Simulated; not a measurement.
**Optical response of ZnGeP2**

Wanted: where ZnGeP2 starts to absorb, how strongly, and its refractive index. The cell comes from an older database entry, whose edges can differ from later determinations, mostly by under a per cent.

Program: an electronic-structure code. Level of theory: DFT, PBE, plane-wave PAW, default files, scalar-relativistic, independent-particle optical response without local fields. Results are calculated unless marked as measured.

The database entry behind the starting cell differs from later determinations by our own check (c about 0.5 % long), so it need not match the best structure at ambient conditions.

## (1) The starting structure

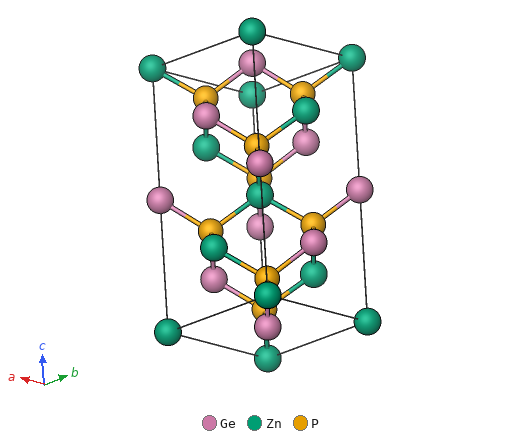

The starting structure, seen from a free direction (germanium pink, zinc teal, phosphorus orange). This picture shows the conventional cell, with its axes. Bonds to atoms that aren't drawn are left out. Some periodic images of atoms are drawn too.

## (2) Ground state and bands

First the ground state: is it a metal or has it a gap?

This step: DFT, PBE, plane-wave PAW, default files, scalar-relativistic, ground state.

The input, input.yaml:

```yaml
crystal:
  lattice:
    - [-2.73, 2.73, 5.38]
    - [2.73, -2.73, 5.38]
    - [2.73, 2.73, -5.38]
  atoms:
    - { symbol: Ge, position: [0.25, 0.75, 0.5] }
    - { symbol: Ge, position: [0.5, 0.5, 0.0] }
    - { symbol: Zn, position: [0.75, 0.25, 0.5] }
    - { symbol: Zn, position: [0.0, 0.0, 0.0] }
    - { symbol: P, position: [0.139, 0.625, 0.014] }
    - { symbol: P, position: [0.875, 0.861, 0.486] }
    - { symbol: P, position: [0.611, 0.125, 0.986] }
    - { symbol: P, position: [0.375, 0.389, 0.514] }
kpoints:
  mp_grid: { grid: [6, 6, 6] }
  band_path:
    path:
      - [[0.0, 0.0, 0.0], [0.5, -0.5, 0.0], [0.5, -0.5, 0.12874511], [0.31437256, -0.31437256, 0.31437256], [0.0, 0.0, 0.0], [0.5, 0.5, -0.5], [0.68562744, 0.31437256, -0.31437256], [0.5, 0.0, 0.0], [0.75, -0.25, -0.25], [0.87125489, 0.12874511, -0.5], [0.5, 0.5, -0.5]]
      - [[0.5, -0.5, 0.0], [0.75, -0.25, -0.25]]
    npoints: 4
scf:
  occupations: { method: fermi_dirac, width: 0.05 }
  n_extra_bands: 12
hamiltonian:
  xc: pbe
  pseudopotentials: { kind: paw }
output:
  forces: true
  stress: true
  populations: true
  write_bands: true
```

Started as:

```sh
> dft run input.yaml --threads 4 --pin off --max-ram 8192MiB --backend cpu --events-out ev --progress --plain --runs-dir out
```

Numbers of over 12 decimals in the logs are rounded to 6 here.

The log of the run:

```text
scf.n_extra_bands = 12 over 36 filled bands (N_el = 72.0): the run solves 48 bands
Engine: dft, x86_64-unknown-linux-gnu
Pseudopotentials: kind: paw
Pseudopotential: Ge, paw, valence charge 14, recommended cutoff 420 eV (normal), Ge.paw
Pseudopotential: Zn, paw, valence charge 12, recommended cutoff 420 eV (normal), Zn.paw
Pseudopotential: P, paw, valence charge 5, recommended cutoff 420 eV (normal), P.paw
Functional definition: PBE
  parameter kappa = 0.804
  parameter beta = 0.066725
  exchange = pbe_x(kappa = kappa, mu = beta*pi^2/3)
  correlation = pbe_c(beta = beta)
Crystal: 8 atoms, lattice volume = 160.386 Å³
Basis set: ecut = 420 eV, 3081 PW (Γ), exchange–correlation on 90×90×90 points (8 copies of the dense FFT grid, shifted against one another)
Bands: 48, of which v1, the nominal top of the filled ones, is band 36 counted from 1 (35 counted from 0)
Symmetry: 8 space group operations
Space group: I-42d (ITA 122), of the structure as read, at distance tolerance 5.4e-5 Å
k-points: 30 of 216 (time reversal used)
Non-local potential: Ge, projectors of the file, l = 0: 2, l = 1: 2, l = 2: 3, l = 3: 1
Non-local potential: Zn, projectors of the file, l = 0: 2, l = 1: 2, l = 2: 3, l = 3: 1
Non-local potential: P, projectors of the file, l = 0: 2, l = 1: 2, l = 2: 2
PAW form: soft (Blöchl's): semilocal exchange-correlation on the pseudo side does not see the compensation charge
PAW one-centre angular grid: Ge, 590 points (default); XC on 64 Gauss nodes
PAW one-centre angular grid: Zn, 590 points (default); XC on 64 Gauss nodes
PAW one-centre angular grid: P, 110 points (default); XC on 64 Gauss nodes
Initial density: superposition of atomic densities (neutral atoms: chi_scale 0, normalization atom), corrected by the library's trained network
Initial wavefunctions: pseudopotential atomic-orbital guess
Functional: x = pbe(κ = 0.804, μ = 0.219515), c = pbe(β = 0.066725)
SCF iter   1: F=—  HF=-18252.493539 eV  |F-HF|=—  |Δ(HF+E_count)|=         —  Δρ=7.49e-4  dr2=6.80e-4  ethr=1.77e-3  ⟨swp⟩=8.5  Hψ=7034  notcnv=0  defer=26
preconditioner: auto → Resta (q_TF=auto, 2.387 Å⁻¹)  ε∞=3.6  [insulator: Δε(μ)=1.384 eV  Ē_g=15.309 eV  σ=0.050 eV  W_gap=1.00  n_scr=36 (ndim 8)  ℏωp=24.9 eV  f_vac=0.006  D(μ)=0.00/eV (n_scr^D=0)  ε∞_Penn≈3.6]
SCF iter   2: F=—  HF=-18252.489703 eV  |F-HF|=—  |Δ(HF+E_count)|=   3.84e-3  Δρ=4.27e-4  dr2=1.61e-4  ethr=9.45e-7  ⟨swp⟩=3.0  Hψ=3116  notcnv=0  defer=81
SCF iter   3: F=—  HF=-18252.489741 eV  |F-HF|=—  |Δ(HF+E_count)|=   3.75e-5  Δρ=2.28e-4  dr2=4.29e-5  ethr=2.23e-7  ⟨swp⟩=2.1  Hψ=2318  notcnv=0  defer=81
SCF iter   4: F=—  HF=-18252.489815 eV  |F-HF|=—  |Δ(HF+E_count)|=   7.45e-5  Δρ=8.09e-5  dr2=5.19e-6  ethr=5.96e-8  ⟨swp⟩=2.0  Hψ=2104  notcnv=0  defer=81
SCF iter   5: F=—  HF=-18252.489814 eV  |F-HF|=—  |Δ(HF+E_count)|=   1.35e-6  Δρ=2.60e-5  dr2=1.18e-6  ethr=7.20e-9  ⟨swp⟩=2.0  Hψ=1976  notcnv=0  defer=81
SCF iter   6: F=—  HF=-18252.489814 eV  |F-HF|=—  |Δ(HF+E_count)|=   1.92e-8  Δρ=1.45e-5  dr2=2.73e-7  ethr=1.64e-9  ⟨swp⟩=2.0  Hψ=1994  notcnv=0  defer=81
SCF iter   7: F=-18252.489814 eV  HF=-18252.489814 eV  |F-HF|=9.56e-9  |Δ(HF+E_count)|=   2.58e-7  Δρ=1.81e-6  dr2=6.98e-9  ethr=1.39e-10  ⟨swp⟩=11.5  Hψ=6773  notcnv=0
SCF 1 converged in 7 iterations: F = -18252.489814 eV  dr2 = 6.98e-9
  greatest PAW one-centre occupation: 0.998 electrons in one spin orbital (limit 2), on the Ge atom at site 1 (counted from 0), in its partial waves of l = 2
NSCF: frozen V_eff on 46 k-points
SCF converged after 7 iterations
Free energy (F): -18252.489814 eV
Harris-Foulkes:  -18252.489814 eV  (|F-HF|=9.56e-9)
Internal energy: -18252.489814 eV  (E = F + TS)
E sigma→0 (E₀):  -18252.489814 eV
Entropy (-TS):   -0.000000 eV (-0.000 meV/atom)
Fermi energy:    7.904944 eV
--- Per-component energies (eV) ---
  E_band       = -279.621732
  E_kinetic    = 766.547898
  E_local      = -9283.634999  (includes V_loc(G=0)·N_el)
  E_nonlocal   = 2197.907034
  E_hartree    = 3980.844070
  E_xc         = -672.700807
  E_vxc        = -477.764701  (∫ρ·V_xc dr)
  E_paw        = -9969.859415  (= ΣΔE_a)
  E_vpaw       = -1444.368275  (= ΣTr[D̂ρ^β])
  E_aug_tail   = -0.000071  (compensation charges beyond the density's cutoff)
  E_ewald      = -5271.593523
  E_smearing   = -0.000000  (= −TS)
  E_closure    = -0.000000  (closes the sum)
  Σ components = -18252.489814   (vs F -18252.489814, Δ=0.00e0)
--- Forces (eV/Å), atoms counted from 1 ---
  atom   1  Ge     0.00000000     0.00000000    -0.00000000
  atom   2  Ge     0.00000000    -0.00000000    -0.00000000
  atom   3  Zn     0.00000000    -0.00000000     0.00000000
  atom   4  Zn     0.00000000     0.00000000     0.00000000
  atom   5  P     -0.00000000    -0.70837462     0.00000000
  atom   6  P      0.70837462    -0.00000000     0.00000000
  atom   7  P      0.00000000     0.70837462     0.00000000
  atom   8  P     -0.70837462    -0.00000000     0.00000000
  max |Σ_I F_I| component: 9.71e-17 eV/Å
--- Stress (GPa, compression-positive) ---
        2.457593      -0.000000       0.000000
        0.000000       2.457593      -0.000000
       -0.000000       0.000000       1.987018
  P = ⅓ Tr σ = 2.3007 GPa (23.007 kbar)
--- Band table (eV; the first three rows and the last of 30) ---
  k-point 0: bands = [... 32 lower, 4.8678, 7.1869, 7.1869, 7.2430, 8.7280, 8.7565, 9.0777, 10.4660, ... 8 higher]
  k-point 1: bands = [... 32 lower, 5.1109, 5.7075, 6.5706, 7.0894, 9.0807, 9.4007, 10.3810, 10.4299, ... 8 higher]
  k-point 2: bands = [... 32 lower, 5.4271, 5.5160, 6.1426, 6.8155, 9.3455, 9.3585, 10.0485, 10.9722, ... 8 higher]
  k-point 29: bands = [... 32 lower, 5.3716, 5.3716, 6.0455, 6.0455, 8.7080, 8.7080, 8.8656, 8.8656, ... 8 higher]
--- Löwdin populations: 8 sites ---
  site symbol       q [e]
     0     Ge     13.7206
     1     Ge     13.7206
     2     Zn     10.7650
     3     Zn     10.7650
     4      P      5.5986
     5      P      5.5986
     6      P      5.5986
     7      P      5.5986
  spilling = 0.008811 (of n_electrons = 72.000000)
```

The job ended after 17 s (4 threads of Intel Xeon at 2.50GHz (Skylake/Cascade Lake), shared host; peak memory 0.72 GiB).

The column dr2 measures how far the density is from self-consistency, as an energy; F and HF (Harris–Foulkes) agree once it is small.

Read-outs, printed or worked out from the files:

| Property | Result |
| --- | --- |
| free energy | -18252.4898 eV |
| Fermi energy | 7.905 eV |
| gap by band count | 1.385 eV |
| electrons | 72 |
| symmetry operations | 8 |
| pressure | 2.301 GPa |
| volume | 160.4 Å³ |
| gap on the path | 1.340 eV |
| least direct gap on the path | 1.485 eV |

There is a gap, 1.34 eV on the path, so no carriers' term is needed. The cell is left with a pressure of 2.3 GPa and forces up to 0.71 eV/Å, as it stands unrelaxed at this level.

The electronic bands at the labelled points (eV, zero at the Fermi level; v1 is the highest filled band, c1 the lowest empty one):

| point | v4 | v3 | v2 | v1 | c1 | c2 | c3 | c4 |
| --- | --- | --- | --- | --- | --- | --- | --- | --- |
| Γ | -3.04 | -0.72 | -0.72 | -0.66 | 0.82 | 0.85 | 1.17 | 2.56 |
| X | -1.75 | -1.75 | -1.33 | -1.33 | 0.72 | 0.72 | 2.47 | 2.47 |
| Y | -1.85 | -1.85 | -1.66 | -1.66 | 1.09 | 1.09 | 2.91 | 2.91 |
| S | -2.90 | -2.68 | -1.76 | -1.39 | 0.88 | 1.95 | 2.04 | 2.47 |
| Γ | -3.04 | -0.72 | -0.72 | -0.66 | 0.82 | 0.85 | 1.17 | 2.56 |
| Z | -2.53 | -2.53 | -1.86 | -1.86 | 0.80 | 0.80 | 0.96 | 0.96 |
| S1 | -2.90 | -2.68 | -1.76 | -1.39 | 0.88 | 1.95 | 2.04 | 2.47 |
| N | -2.96 | -2.43 | -2.19 | -1.52 | 1.78 | 1.93 | 2.25 | 3.38 |
| P | -1.73 | -1.73 | -1.66 | -1.66 | 1.39 | 1.39 | 2.22 | 2.22 |
| Y1 | -1.85 | -1.85 | -1.66 | -1.66 | 1.09 | 1.09 | 2.91 | 2.91 |
| Z | -2.53 | -2.53 | -1.86 | -1.86 | 0.80 | 0.80 | 0.96 | 0.96 |
| jump to X | -1.75 | -1.75 | -1.33 | -1.33 | 0.72 | 0.72 | 2.47 | 2.47 |
| P | -1.73 | -1.73 | -1.66 | -1.66 | 1.39 | 1.39 | 2.22 | 2.22 |

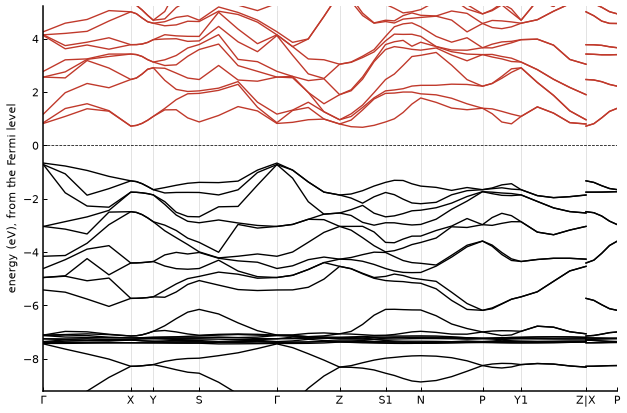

Electronic bands along the path; lines of filled and empty bands in two colours.

## (3) Spectrum

With the density converged, the vertical transitions are summed over the zone.

This step: DFT, PBE, plane-wave PAW, default files, scalar-relativistic, independent-particle optical response without local fields.

input.yaml, the sections that differ from step 2:

```yaml
kpoints:
  mp_grid: { grid: [6, 6, 6] }
scf:
  occupations: { method: fixed }
output:
  optics:
    e_range: [0, 14]
    de: 0.05
    sigma: 0.1
    nscf_kmesh: { grid: [6, 6, 6] }
    bands: { spectra_wanted_up_to: 14 }
# crystal, hamiltonian: as in step 2
```

The log of the run:

```text
[...]
Crystal: 8 atoms, lattice volume = 160.386 Å³
Basis set: ecut = 420 eV, 3081 PW (Γ)
Bands: 44, of which v1, the nominal top of the filled ones, is band 36 counted from 1 (35 counted from 0)
Symmetry: 8 space group operations
[...]
k-points: 30 of 216 (time reversal used)
[...]
SCF iter   1: F=—  HF=-18252.493311 eV  |F-HF|=—  |Δ(HF+E_count)|=         —  Δρ=7.01e-4  dr2=4.56e-4  ethr=1.77e-3  ⟨swp⟩=5.2  Hψ=5042  notcnv=0  defer=152
[...]
SCF iter  10: F=-18252.489875 eV  HF=-18252.489875 eV  |F-HF|=7.28e-12  |Δ(HF+E_count)|=  3.27e-11  Δρ=6.29e-8  dr2=4.39e-12  ethr=1.00e-12  ⟨swp⟩=12.0  Hψ=5922  notcnv=0
SCF 1 converged in 10 iterations: F = -18252.489875 eV  dr2 = 4.39e-12
[...]
NSCF: frozen V_eff on 30 k-points
[...]
output.optics: what the bands over the 85 summed would add to eps1, eps2 and the energy-loss function is held between a lower and an upper bound (9 Lanczos steps). eps1, eps2 and their loss function (loss_summed_bands) are given on every row as the summed bands alone make them. Along an axis, on a row where the two bounds hold the loss function to about 1 % of the greater of itself and 0.5 % of |1/eps|, its cell (loss_completed) is given, with the completed eps1 and eps2 that it is formed of (a cell that is left empty reads nan in the table and null in the record). The two bounds hold it so along every axis on all 281 rows up to 14.000 eV. [rest of the remark cut]
SCF converged after 10 iterations
Free energy (F): -18252.489875 eV
[...]
Internal energy: -18252.489875 eV  (E = F + TS)
E sigma→0 (E₀):  -18252.489875 eV
Fermi energy:    7.242973 eV
[...]
--- Band table (eV; the first three rows and the last of 30) ---
  k-point 0: bands = [... 32 lower, 4.8678, 7.1869, 7.1869, 7.2430, 8.7280, 8.7565, 9.0776, 10.4660, ... 4 higher]
  k-point 1: bands = [... 32 lower, 5.1109, 5.7075, 6.5706, 7.0894, 9.0806, 9.4006, 10.3810, 10.4298, ... 4 higher]
  k-point 2: bands = [... 32 lower, 5.4271, 5.5159, 6.1426, 6.8154, 9.3455, 9.3584, 10.0485, 10.9722, ... 4 higher]
  k-point 29: bands = [... 32 lower, 5.3716, 5.3716, 6.0455, 6.0455, 8.7080, 8.7080, 8.8656, 8.8656, ... 4 higher]
```

Wall time 2.2 min (4 threads); peak memory 1.9 GiB.

Numbers from this step:

```
electronic dielectric constant ε∞, mean over x, y and z (by symmetry where fewer were run)                                                          : 12.23
absorption onset, first axis (α over 10⁴ cm⁻¹, or the direct gap if that lies higher)                                                               : 1.618 eV
main peak of Im epsilon, first axis                                                                                                                 : 4.432 eV
photocurrent from vertical transitions in a film 500 nm thick on a perfect mirror (two passes), AM1.5G, no front reflection, all carriers collected : 25.37 mA/cm²
least direct gap on the mesh                                                                                                                        : 1.485 eV
bands summed                                                                                                                                        : 85
spectra valid up to                                                                                                                                 : 19.72 eV
program's estimate of the k-sum error in Im epsilon                                                                                                 : 0.08 %
electrons in the f-sum                                                                                                                              : 32.75
```

The Im ε has structure finer than the step of the table below, so its rows give means over 1 eV, whole bins alone (the curve runs from 0 to 14 eV). Peaks (eV: height): E ∥ x or y 2.5: 14.1, 4.5: 19.7; E ∥ z 2.4: 14.9, 3.9: 24.1.

Im ε against photon energy; means over each step:

| photon energy (eV) | E ∥ x or y | E ∥ z |
| --- | --- | --- |
| 1 | 0.00495 | 0.0152 |
| 2 | 4.94 | 5.90 |
| 3 | 12.3 | 12.6 |
| 4 | 17.3 | 19.7 |
| 5 | 15.8 | 12.1 |
| 6 | 9.31 | 10.1 |
| 7 | 5.36 | 5.61 |
| 8 | 3.09 | 2.96 |
| 9 | 2.29 | 2.14 |
| 10 | 1.65 | 1.66 |
| 11 | 1.08 | 1.18 |
| 12 | 0.807 | 0.870 |
| 13 | 0.577 | 0.594 |

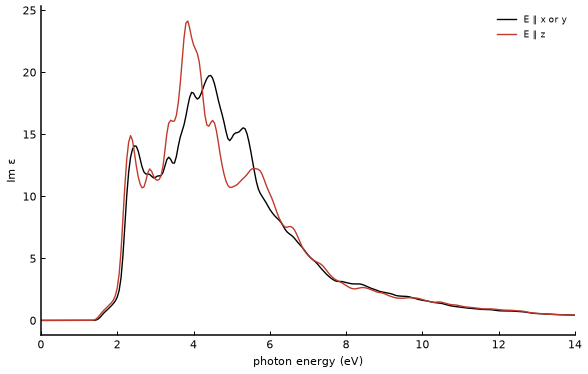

Im ε, plotted against photon energy.

The Re ε by photon energy:

| photon energy (eV) | E ∥ x or y | E ∥ z |
| --- | --- | --- |
| 0 | 12.1 | 12.5 |
| 1 | 13.1 | 13.6 |
| 2 | 19.8 | 21.5 |
| 3 | 12.5 | 13.4 |
| 4 | 8.28 | 3.31 |
| 5 | -0.532 | -1.15 |
| 6 | -5.24 | -4.84 |
| 7 | -4.90 | -4.92 |
| 8 | -3.21 | -3.55 |
| 9 | -2.56 | -2.55 |
| 10 | -2.05 | -1.93 |
| 11 | -1.56 | -1.54 |
| 12 | -1.11 | -1.10 |
| 13 | -0.813 | -0.843 |
| 14 | -0.491 | -0.484 |

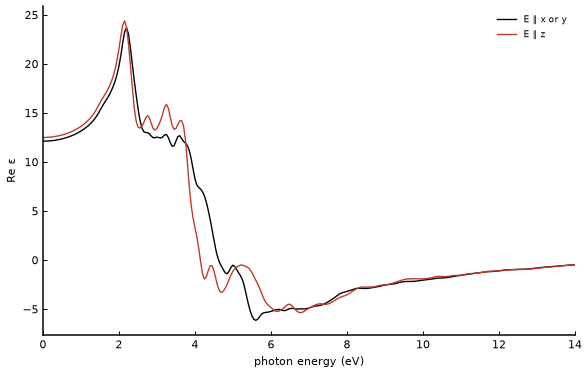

Re ε, plotted against photon energy.

(Part 1 of 2 ends here.)

[Logs are printed without paths, hosts, clocks, repeated set-up lines and the standing remarks that a program may print on its own settings, such as how far it seeks lower states.]

[Hosts, paths, dates, database ids (printed as entryN), source tags and the programs' standing remarks are cut or masked in the printed files.]
